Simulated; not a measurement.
# V_Al-Bi_N (0) in a 54-atom cell of AlN (F-43m)

How does the lattice of AlN (F-43m) respond to V_Al-Bi_N at charge 0, and which states lie at the filling edge? The model is a cell of 54 host atoms with 1 site emptied and Bi put on another atom's site.

Calculated with an electronic-structure code; plane-wave PAW DFT, r2SCAN; relaxation and single points of a defect supercell.

## (1) Starting point

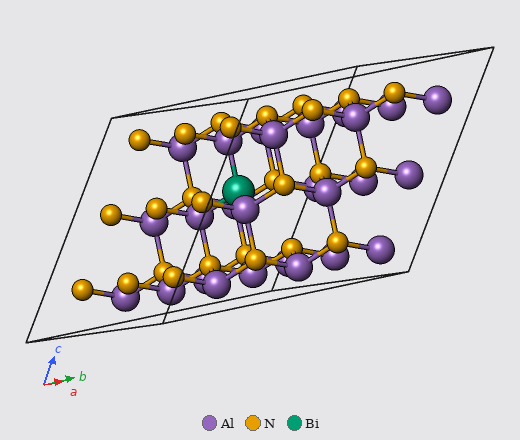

Start, viewed from a free direction; aluminium purple, nitrogen orange, bismuth teal.

The cell holds 53 atoms: 26 Al, 26 N and 1 Bi. Cell: a = 9.269 Å, b = 9.269 Å, c = 9.269 Å, α = 60.0°, β = 60.0°, γ = 60.0°. It derives from AlN (space group F-43m). Nearest the centre at fractional (0.375, 0.542, 0.708): Bi30 at 0.95 Å, Al29 at 2.38 Å, N34 at 2.38 Å, Al46 at 2.38 Å, Al25 at 2.38 Å, N18 at 2.38 Å, N35 at 2.38 Å, N28 at 3.23 Å.

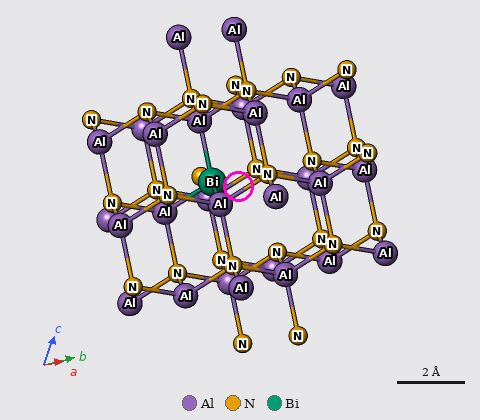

The atoms within 5 Å of the centre. A ring marks the centre wherever it is empty.

Coordinates:

```xyz
53
Lattice="0.0000 6.5542 6.5542 6.5542 0.0000 6.5542 6.5542 6.5542 0.0000" Properties=species:S:1:pos:R:3 pbc="T T T"
Al    0.0000    0.0000    0.0000
N     1.0924    1.0924    1.0924
Al    2.1847    2.1847    0.0000
N     3.2771    3.2771    1.0924
Al    4.3695    4.3695    0.0000
N     5.4618    5.4618    1.0924
Al    2.1847    0.0000    2.1847
N     3.2771    1.0924    3.2771
Al    4.3695    2.1847    2.1847
N     5.4618    3.2771    3.2771
Al    6.5542    4.3695    2.1847
N     7.6466    5.4618    3.2771
Al    4.3695    0.0000    4.3695
N     5.4618    1.0924    5.4618
Al    6.5542    2.1847    4.3695
N     7.6466    3.2771    5.4618
Al    8.7389    4.3695    4.3695
N     9.8313    5.4618    5.4618
Al    0.0000    2.1847    2.1847
N     1.0924    3.2771    3.2771
Al    2.1847    4.3695    2.1847
N     3.2771    5.4618    3.2771
Al    4.3695    6.5542    2.1847
N     5.4618    7.6466    3.2771
Al    2.1847    2.1847    4.3695
N     3.2771    3.2771    5.4618
Al    4.3695    4.3695    4.3695
N     5.4618    5.4618    5.4618
Al    6.5542    6.5542    4.3695
Bi    7.6466    7.6466    5.4618
Al    4.3695    2.1847    6.5542
N     5.4618    3.2771    7.6466
Al    6.5542    4.3695    6.5542
N     7.6466    5.4618    7.6466
N     9.8313    7.6466    7.6466
Al    0.0000    4.3695    4.3695
N     1.0924    5.4618    5.4618
Al    2.1847    6.5542    4.3695
N     3.2771    7.6466    5.4618
Al    4.3695    8.7389    4.3695
N     5.4618    9.8313    5.4618
Al    2.1847    4.3695    6.5542
N     3.2771    5.4618    7.6466
Al    4.3695    6.5542    6.5542
N     5.4618    7.6466    7.6466
Al    6.5542    8.7389    6.5542
N     7.6466    9.8313    7.6466
Al    4.3695    4.3695    8.7389
N     5.4618    5.4618    9.8313
Al    6.5542    6.5542    8.7389
N     7.6466    7.6466    9.8313
Al    8.7389    8.7389    8.7389
N     9.8313    9.8313    9.8313
```

The host's dielectric constants go in as inputs: 4.64 for the electrons alone, 8.51 with the ions, computed on the host (DFPT, PBEsol, on the r2SCAN cell), and a cell off the functional's own equilibrium shifts the ionic part.

The cell's shortest repeat is 9.3 Å.

The run is spin-polarised, with the moment locked to 1 μB.

## (2) Relaxation, r2SCAN

Random displacements of about 0.05 Å break the site symmetry at the start, so that the relaxation can reach a distorted minimum if there is one. Forces are taken at one point at (¼, ¼, ¼). The electron count is odd, so at least one spin is unpaired; this run locks the moment at 1 μB.

Contents of q0_M1.relax/input.yaml:

```yaml
crystal:
  lattice:
    - [0.0, 2.18472995, 2.18472995]
    - [2.18472995, 0.0, 2.18472995]
    - [2.18472995, 2.18472995, 0.0]
  atoms:
    - { symbol: Al, position: [0.0, 0.0, 0.0] }
    - { symbol: "N", position: [0.25, 0.25, 0.25] }
  supercell: [3, 3, 3]
  defects: [{ vacancy: 34 }, { substitution: { at: 29, symbol: Bi } }]
basis:
  ecutwfc: 500
  xc_grid: 2
hamiltonian:
  xc: r2scan
  pseudopotentials: { kind: paw, paw: { folder: soft_1 } }
kpoints:
  mp_grid: { grid: [1, 1, 1], shift: [0.25, 0.25, 0.25] }
magnetization:
  spin_polarized: true
  initial_magnetization: 1
  spin_locking: { lock_magnetization: hard }
scf:
  occupations: { method: fixed }
  max_iter: 80
output:
  forces: true
  charged_corrections:
    epsilon: 4.64
    static_epsilon: 8.51
    defect_position: [0.375, 0.541667, 0.708333]
relax:
  f_tol: 0.02
  max_steps: 80
  random_displacement: { amplitude: 0.05, seed: 6374 }
checkpoint:
  write: "../q0_M1.relax.run"
  compress: false
  write_wavefunctions: true
  write_every: 100000
```

The run is started by

```sh
> dft run input.yaml --threads 4 --pin off --max-ram 7536MiB --backend cpu --events-out ev --progress --plain --runs-dir out
```

Numbers of over 12 decimals in the logs are rounded to 6 here.

The program printed:

```text
[... repeated set-up lines and file paths are left out, and long positions are rounded to six places ...]
Warning: This run holds its total moment fixed (magnetization.spin_locking.lock_magnetization: hard) and mixes its density by anderson or broyden (scf.mixing.algorithm, typed or taken by auto). [...]
Engine: dft, aarch64-unknown-linux-gnu
Pseudopotentials: kind: paw
Pseudopotential: Al, paw, valence charge 3, recommended cutoff 500 eV (meta_gga), soft_1/Al.paw
Pseudopotential: N, paw, valence charge 5, recommended cutoff 500 eV (meta_gga), soft_1/N.paw
Pseudopotential: Bi, paw, valence charge 15, recommended cutoff 500 eV (meta_gga), soft_1/Bi.paw
Functional definition: r2SCAN
  parameter k0 = 0.174
  parameter k1 = 0.065
  parameter a1 = 4.9479
  exchange = r2scan_x(k0 = k0, k1 = k1, a1 = a1)
  correlation = r2scan_c
Crystal: 53 atoms, lattice volume = 563.102 Å³
Basis set: ecut = 500 eV, 14331 PW (Γ), exchange–correlation on 144×144×144 points (8 copies of the dense FFT grid, shifted against one another)
Bands: 165, of which v1, the nominal top of the filled ones, is band 112 counted from 1 (111 counted from 0)
Symmetry: 1 space group operations
k-points: 1
Non-local potential: Al, projectors of the file, l = 0: 2, l = 1: 2, l = 2: 1
Non-local potential: N, projectors of the file, l = 0: 2, l = 1: 2, l = 2: 1
Non-local potential: Bi, projectors of the file, l = 0: 2, l = 1: 2, l = 2: 2, l = 3: 1
PAW form: soft (Blöchl's): semilocal exchange-correlation on the pseudo side does not see the compensation charge
PAW frozen core: Al, regenerated for the run's functional (the file was generated under x = pbe(κ = 0.804, μ = 0.219515), c = pbe(β = 0.066725))
PAW frozen core: N, regenerated for the run's functional (the file was generated under x = pbe(κ = 0.804, μ = 0.219515), c = pbe(β = 0.066725))
PAW frozen core: Bi, regenerated for the run's functional (the file was generated under x = pbe(κ = 0.804, μ = 0.219515), c = pbe(β = 0.066725))
PAW one-centre angular grid: Al, 302 points (default); XC on 160 Gauss nodes
PAW one-centre angular grid: N, 302 points (default); XC on 160 Gauss nodes
PAW one-centre angular grid: Bi, 590 points (default); XC on 160 Gauss nodes
Initial density: superposition of atomic densities (chi_scale 0.1, normalization cell, long waves kept (reshape's long-wave potential 0.24 eV rms))
Starting moments: Σ|m| = 1 μB on 53 of 53 sites
Initial wavefunctions: pseudopotential atomic-orbital guess
Functional: x = r2scan, c = r2scan; τ floored in thin density (d = 2e-4 eV/Å³)
SCF iter   1: F=—  HF=-36547.306132 eV  |F-HF|=—  |Δ(HF+E_count)|=         —  Δρ=6.61e-2 (↑6.56e-2 ↓6.61e-2)  dr2=1.19e2  dr2_τ=3.47e0  dr2_m=2.49e-1  M=1.000 μB ∫|m|=1.014 μB  β_m=1.20  ethr=3.10e-3  ⟨swp⟩=5.0  Hψ=1080  notcnv=0  defer=102
preconditioner: auto → Resta (q_TF=auto, 2.338 Å⁻¹)  ε∞=3.3  [insulator: Δε(μ)=0.103 eV  Ē_g=14.935 eV  n_scr=112 (ndim 8)  ℏωp=22.8 eV  f_vac=0.000  ε∞_Penn≈3.3]
spin=Collinear: Resta preconditioning applied to the charge; magnetization (m = ρ↑ − ρ↓) channel mixes plain (no charge-response kernel on spin).
SCF iter   2: F=—  HF=-36524.952916 eV  |F-HF|=—  |Δ(HF+E_count)|=    2.24e1  Δρ=3.47e-2 (↑3.47e-2 ↓3.47e-2)  dr2=3.29e1  dr2_τ=2.73e-1  dr2_m=3.59e-2  M=1.000 μB ∫|m|=1.260 μB  β_m=1.20  ethr=3.10e-3  ⟨swp⟩=3.0  Hψ=571  notcnv=0  defer=101  κ⁻¹=1.0e0(r=1)
SCF iter   3: F=—  HF=-36521.549162 eV  |F-HF|=—  |Δ(HF+E_count)|=    3.40e0  Δρ=1.82e-2 (↑1.81e-2 ↓1.82e-2)  dr2=4.94e0  dr2_τ=5.10e-2  dr2_m=6.46e-2  M=1.000 μB ∫|m|=1.970 μB  β_m=1.20  ethr=3.10e-3  ⟨swp⟩=3.0  Hψ=513  notcnv=0  defer=101  κ⁻¹=6.7e-2(r=2)
SCF iter   4: F=—  HF=-36522.142344 eV  |F-HF|=—  |Δ(HF+E_count)|=   5.93e-1  Δρ=1.27e-2 (↑1.27e-2 ↓1.18e-2)  dr2=2.08e0  dr2_τ=2.76e-2  dr2_m=3.05e-2  M=1.000 μB ∫|m|=2.549 μB  β_m=1.20  ethr=2.21e-3  ⟨swp⟩=2.0  Hψ=455  notcnv=0  defer=102  κ⁻¹=1.4e-2(r=3)
SCF iter   5: F=—  HF=-36522.196282 eV  |F-HF|=—  |Δ(HF+E_count)|=   5.39e-2  Δρ=5.67e-3 (↑5.03e-3 ↓5.67e-3)  dr2=4.47e-1  dr2_τ=7.07e-3  dr2_m=1.25e-2  M=1.000 μB ∫|m|=2.859 μB  β_m=1.20  ethr=9.33e-4  ⟨swp⟩=2.5  Hψ=405  notcnv=0  defer=103  κ⁻¹=5.7e-3(r=4)
SCF iter   6: F=—  HF=-36522.316245 eV  |F-HF|=—  |Δ(HF+E_count)|=   1.20e-1  Δρ=2.81e-3 (↑2.81e-3 ↓2.58e-3)  dr2=1.26e-1  dr2_τ=2.34e-3  dr2_m=9.62e-3  M=1.000 μB ∫|m|=2.680 μB  β_m=1.20  ethr=2.01e-4  ⟨swp⟩=3.0  Hψ=516  notcnv=0  defer=103  κ⁻¹=1.1e-3(r=5)
SCF iter   7: F=—  HF=-36522.338840 eV  |F-HF|=—  |Δ(HF+E_count)|=   2.26e-2  Δρ=1.81e-3 (↑1.81e-3 ↓1.44e-3)  dr2=4.47e-2  dr2_τ=7.69e-4  dr2_m=2.68e-3  M=1.000 μB ∫|m|=2.616 μB  β_m=1.20  ethr=5.64e-5  ⟨swp⟩=2.5  Hψ=408  notcnv=0  defer=103  κ⁻¹=4.6e-4(r=6)
SCF iter   8: F=—  HF=-36522.349601 eV  |F-HF|=—  |Δ(HF+E_count)|=   1.08e-2  Δρ=6.69e-4 (↑6.69e-4 ↓5.92e-4)  dr2=5.61e-3  dr2_τ=8.36e-5  dr2_m=1.83e-4  M=1.000 μB ∫|m|=2.585 μB  β_m=1.20  ethr=2.00e-5  ⟨swp⟩=2.5  Hψ=443  notcnv=0  defer=103  κ⁻¹=3.9e-5(r=7)
SCF iter   9: F=—  HF=-36522.350740 eV  |F-HF|=—  |Δ(HF+E_count)|=   1.14e-3  Δρ=3.30e-4 (↑3.07e-4 ↓3.30e-4)  dr2=1.38e-3  dr2_τ=1.93e-5  dr2_m=1.93e-5  M=1.000 μB ∫|m|=2.570 μB  β_m=1.20  ethr=2.51e-6  ⟨swp⟩=2.0  Hψ=499  notcnv=0  defer=103  κ⁻¹=1.2e-5(r=8)
SCF iter  10: F=—  HF=-36522.350991 eV  |F-HF|=—  |Δ(HF+E_count)|=   2.51e-4  Δρ=1.76e-4 (↑1.76e-4 ↓1.66e-4)  dr2=3.91e-4  dr2_τ=6.35e-6  dr2_m=2.20e-5  M=1.000 μB ∫|m|=2.567 μB  β_m=1.20  ethr=6.21e-7  ⟨swp⟩=2.0  Hψ=401  notcnv=0  defer=103  κ⁻¹=6.7e-6(r=8)
SCF iter  11: F=—  HF=-36522.351112 eV  |F-HF|=—  |Δ(HF+E_count)|=   1.21e-4  Δρ=6.91e-5 (↑6.91e-5 ↓5.96e-5)  dr2=7.84e-5  dr2_τ=1.03e-6  dr2_m=4.73e-6  M=1.000 μB ∫|m|=2.571 μB  β_m=1.20  ethr=1.75e-7  ⟨swp⟩=2.0  Hψ=426  notcnv=0  defer=103  κ⁻¹=1.7e-5(r=8)
SCF iter  12: F=—  HF=-36522.351129 eV  |F-HF|=—  |Δ(HF+E_count)|=   1.65e-5  Δρ=3.95e-5 (↑3.59e-5 ↓3.95e-5)  dr2=2.48e-5  dr2_τ=2.91e-7  dr2_m=6.37e-7  M=1.000 μB ∫|m|=2.572 μB  β_m=1.20  ethr=3.52e-8  ⟨swp⟩=2.0  Hψ=397  notcnv=0  defer=103  κ⁻¹=8.7e-6(r=8)
SCF iter  13: F=-36522.351134 eV  HF=-36522.351134 eV  |F-HF|=3.62e-7  |Δ(HF+E_count)|=   4.80e-6  Δρ=1.81e-5 (↑1.81e-5 ↓1.79e-5)  dr2=5.41e-6  dr2_τ=7.74e-8  dr2_m=9.04e-8  M=1.000 μB ∫|m|=2.571 μB  ethr=4.48e-9  ⟨swp⟩=4.0  Hψ=830  notcnv=0
SCF 1 converged in 13 iterations: F = -36522.351134 eV  dr2 = 5.41e-6
  greatest PAW one-centre occupation: 0.988 electrons in one spin orbital (limit 2), on the Bi atom at site 29 (counted from 0), in its partial waves of l = 2
[...]
relax step   8: F+E_penalty+E_count = -36541.82455890 eV  Δ(F+E_penalty+E_count) = +6.419e-3 eV  max|allowed force component| = 3.305e-1 eV/Å  Δτ_max = 0.0797 Å  (10 SCF iters, dr2 threshold 1.16e-6 eV, rejected (line search))
relax step   9: F+E_penalty+E_count = -36541.84784217 eV  Δ(F+E_penalty+E_count) = -1.686e-2 eV  max|allowed force component| = 4.303e-2 eV/Å  Δτ_max = 0.0389 Å  (11 SCF iters, accepted)
relax step  10: F+E_penalty+E_count = -36541.84851350 eV  Δ(F+E_penalty+E_count) = -6.713e-4 eV  max|allowed force component| = 3.889e-2 eV/Å  Δτ_max = 0.0146 Å  (9 SCF iters, accepted)
SCF iter   1: F=—  HF=-36541.848818 eV  |F-HF|=—  |Δ(HF+E_count)|=         —  Δρ=7.91e-5 (↑7.91e-5 ↓6.39e-5)  dr2=9.09e-5  dr2_τ=8.25e-5  dr2_m=5.44e-6  M=1.000 μB ∫|m|=2.034 μB  β_m=1.20  ethr=4.07e-7  ⟨swp⟩=4.5  Hψ=659  notcnv=0  defer=103
SCF iter   2: F=—  HF=-36541.848696 eV  |F-HF|=—  |Δ(HF+E_count)|=   1.23e-4  Δρ=4.71e-5 (↑4.71e-5 ↓4.21e-5)  dr2=4.07e-5  dr2_τ=1.97e-7  dr2_m=4.50e-7  M=1.000 μB ∫|m|=2.036 μB  β_m=1.20  ethr=4.08e-8  ⟨swp⟩=2.0  Hψ=569  notcnv=0  defer=98  κ⁻¹=1.0e0(r=1)
SCF iter   3: F=—  HF=-36541.848692 eV  |F-HF|=—  |Δ(HF+E_count)|=   3.35e-6  Δρ=2.63e-5 (↑2.63e-5 ↓2.54e-5)  dr2=1.37e-5  dr2_τ=6.87e-8  dr2_m=7.59e-8  M=1.000 μB ∫|m|=2.038 μB  β_m=1.20  ethr=1.83e-8  ⟨swp⟩=2.0  Hψ=422  notcnv=0  defer=98  κ⁻¹=8.8e-2(r=2)
SCF iter   4: F=—  HF=-36541.848692 eV  |F-HF|=—  |Δ(HF+E_count)|=   5.82e-7  Δρ=1.14e-5 (↑1.12e-5 ↓1.14e-5)  dr2=2.59e-6  dr2_τ=1.73e-8  dr2_m=1.39e-8  M=1.000 μB ∫|m|=2.039 μB  β_m=1.20  ethr=6.13e-9  ⟨swp⟩=2.0  Hψ=454  notcnv=0  defer=98  κ⁻¹=8.0e-3(r=3)
SCF iter   5: F=—  HF=-36541.848692 eV  |F-HF|=—  |Δ(HF+E_count)|=   4.72e-7  Δρ=4.83e-6 (↑4.83e-6 ↓4.43e-6)  dr2=3.37e-7  dr2_τ=2.35e-9  dr2_m=1.01e-8  M=1.000 μB ∫|m|=2.039 μB  β_m=1.20  ethr=1.16e-9  ⟨swp⟩=2.0  Hψ=452  notcnv=0  defer=98  κ⁻¹=2.0e-3(r=4)
SCF iter   6: F=—  HF=-36541.848692 eV  |F-HF|=—  |Δ(HF+E_count)|=   1.10e-7  Δρ=2.72e-6 (↑2.67e-6 ↓2.72e-6)  dr2=1.18e-7  dr2_τ=7.50e-10  dr2_m=1.31e-9  M=1.000 μB ∫|m|=2.039 μB  β_m=1.20  ethr=4.48e-11  ⟨swp⟩=4.0  Hψ=945  notcnv=0  κ⁻¹=4.8e-4(r=5)
SCF iter   7: F=-36541.848692 eV  HF=-36541.848692 eV  |F-HF|=5.74e-9  |Δ(HF+E_count)|=   2.74e-8  Δρ=9.58e-7 (↑8.95e-7 ↓9.58e-7)  dr2=1.56e-8  dr2_τ=1.24e-10  dr2_m=3.59e-10  M=1.000 μB ∫|m|=2.039 μB  ethr=4.48e-11  ⟨swp⟩=3.5  Hψ=864  notcnv=0
SCF 11 converged in 7 iterations: F = -36541.848692 eV  dr2 = 1.56e-8
relax step  11: F+E_penalty+E_count = -36541.84869237 eV  Δ(F+E_penalty+E_count) = -1.789e-4 eV  max|allowed force component| = 7.335e-3 eV/Å  Δτ_max = 0.0030 Å  (7 SCF iters, accepted)
NSCF: frozen V_eff on 1 k-points
the band table was solved once a step of the walk had ended and its energy, with any forces and stress, was formed, with the checks that follow a solve (1876 applications of the Hamiltonian). They found nothing against the state; [...]
iter 1 solved again at ethr=7.00e-12 eV; its pass at ethr=3.10e-3 eV (dr2=1.56e-8 eV) is discarded
SCF iter   1: F=—  HF=-36541.848692 eV  |F-HF|=—  |Δ(HF+E_count)|=         —  Δρ=9.59e-7 (↑8.95e-7 ↓9.59e-7)  dr2=1.56e-8  dr2_τ=1.23e-10  dr2_m=3.59e-10  M=1.000 μB ∫|m|=2.039 μB  β_m=1.20  ethr=7.00e-12  ⟨swp⟩=1.0  Hψ=918  notcnv=0
SCF iter   2: F=-36541.848692 eV  HF=-36541.848692 eV  |F-HF|=3.78e-9  |Δ(HF+E_count)|=   5.11e-9  Δρ=6.74e-7 (↑6.44e-7 ↓6.74e-7)  dr2=8.38e-9  dr2_τ=4.91e-11  dr2_m=2.79e-11  M=1.000 μB ∫|m|=2.039 μB  ethr=6.99e-12  ⟨swp⟩=3.0  Hψ=643  notcnv=0
SCF 12 converged in 2 iterations: F = -36541.848692 eV  dr2 = 8.38e-9
NSCF: frozen V_eff on 1 k-points
the band table was solved once a step of the walk had ended and its energy, with any forces and stress, was formed, with the checks that follow a solve (1294 applications of the Hamiltonian). They found nothing against the state; [...]
SCF converged after 2 iterations
Stability not checked: this state was not tested for a lower state beside it, because the mixer in use, unlike msr1, does not test its closes by its own steps (another_mixer; see scf.mixing.algorithm and scf.lower_state_search)
Magnetization: 1.0000 μB (112.0000 up, 111.0000 down)
Absolute magnetization: 2.0484 μB (∫|ρ↑−ρ↓|, with the PAW one-centre terms)
Spin contamination: 0.3991 ħ² per cell (⟨S²⟩ above its minimum at these occupations)
Per-site moments (μB) at R_I (Å): [(0.000138208, 0.779723), (7.474512176208081e-5, 0.777888), (-5.7972357909269825e-6, 0.778877), [... 50 left out ...]
Free energy (F): -36541.848692 eV
Harris-Foulkes:  -36541.848692 eV  (|F-HF|=3.78e-9)
Internal energy: -36541.848692 eV  (E = F + TS)
E sigma→0 (E₀):  -36541.848692 eV
Fermi energy:    9.775896 (↑ 9.775896, ↓ 9.723862) eV
--- Per-component energies (eV) ---
  E_band       = 255.787489
  E_kinetic    = 4378.252635
  E_local      = -6889.132841  (includes V_loc(G=0)·N_el)
  E_nonlocal   = 1547.502457
  E_hartree    = 2603.125793
  E_xc         = -2646.012230
  E_vxc        = -3208.204261  (∫ρ·V_xc dr)
  E_paw        = -26424.220590  (= ΣΔE_a)
  E_vpaw       = -951.399135  (= ΣTr[D̂ρ^β])
  E_aug_tail   = 0.000028  (compensation charges beyond the density's cutoff)
  E_vtau       = 172.517301  (kinetic-family band-sum trace: ∫τ·v_τ [+ j·A + Jᵃ·Aᵃ] dr)
  E_ewald      = -9109.907811
  E_core_change = -1.456134  (= ΣΔE_core)
  E_smearing   = -0.000000  (= −TS)
  E_closure    = -0.000000  (closes the sum)
  Σ components = -36541.848692   (vs F -36541.848692, Δ=0.00e0)
--- Forces (eV/Å), atoms counted from 1 ---
  atom   1  Al    -0.00012612    -0.00225610    -0.00013868
  atom   2  N      0.00057424    -0.00016452     0.00059101
  [... 10 atoms left out ...]
  atom  13  Al     0.00042909    -0.00260459     0.00095744
  [... 4 atoms left out ...]
  atom  18  N      0.00742768    -0.00157153    -0.00540592
  [... 6 atoms left out ...]
  atom  25  Al    -0.00423133     0.00729276    -0.00225230
  [... 3 atoms left out ...]
  atom  29  Al    -0.00479545     0.00616037    -0.00506320
  atom  30  Bi     0.00356841    -0.00414572     0.00435597
  atom  31  Al     0.00153503     0.00118842    -0.00137281
  [... 2 atoms left out ...]
  atom  34  N     -0.00396948     0.00179340     0.00481480
  atom  35  N     -0.00056133     0.00145986     0.00077063
  [... 10 atoms left out ...]
  atom  46  Al    -0.00133189     0.00714603    -0.00748663
  [... 5 atoms left out ...]
  atom  52  Al     0.00014053     0.00046822    -0.00012897
  [... 1 atom left out ...]
  max |Σ_I F_I| component: 2.45e-2 eV/Å
--- Band table (eV) ---
  k-point 0 ↑: bands = ["-14.1246", "-14.0494", "-13.9747", "-13.9333", [... 157 left out ...] "18.5702", "18.6765", "18.7181", "18.9243"]
  k-point 0 ↓: bands = ["-14.0318", "-14.0043", "-13.9533", "-13.8825", [... 157 left out ...] "18.5754", "18.7338", "18.7364", "18.9508"]
--- Relaxed structure (11 steps of the walk, 10 accepted, 0 SCFs on fresh bases) ---
  F+E_penalty+E_count = -36541.84869237 eV   max|allowed force component| = 7.335e-3 eV/Å
  atoms:
    - { symbol: Al, position: [0.000619, -0.005249, 0.002773] }
    - { symbol: N, position: [0.082843, 0.079943, 0.085970] }
    [... 10 atoms left out ...]
    - { symbol: Al, position: [-0.003247, 0.664336, 0.005696] }
    [... 4 atoms left out ...]
    - { symbol: N, position: [0.059956, 0.752507, 0.762420] }
    [... 6 atoms left out ...]
    - { symbol: Al, position: [0.323125, 0.330211, 0.027018] }
    [... 3 atoms left out ...]
    - { symbol: Al, position: [0.317942, 0.331999, 0.653012] }
    - { symbol: Bi, position: [0.361350, 0.568450, 0.696226] }
    - { symbol: Al, position: [0.334016, 0.665609, 0.002685] }
    [... 2 atoms left out ...]
    - { symbol: N, position: [0.427374, 0.752611, 0.394783] }
    - { symbol: N, position: [0.424943, 0.755712, 0.760057] }
    [... 10 atoms left out ...]
    - { symbol: Al, position: [0.692073, 0.330241, 0.658101] }
    [... 5 atoms left out ...]
    - { symbol: Al, position: [0.667607, 0.665605, 0.669095] }
    [... 1 atom left out ...]
```

It took 3.7 min on 4 threads of Arm Neoverse V1, shared host; peak memory 1.9 GiB; 15 min of CPU time.

[end of part 1 of 2]

[Logs are printed without paths, hosts, clocks, repeated set-up lines and the standing remarks that a program may print on its own settings, such as how far it seeks lower states.]

[Hosts, paths, dates, database ids (printed as entryN), source tags and the programs' standing remarks are cut or masked in the printed files.]

[A defect's name tells the site on which it was built; relaxed atoms can leave that site.]

[For some hosts the program warned that the k-mesh of the response run may be too coarse for force constants and the static dielectric constant; such warnings are not shown here.]
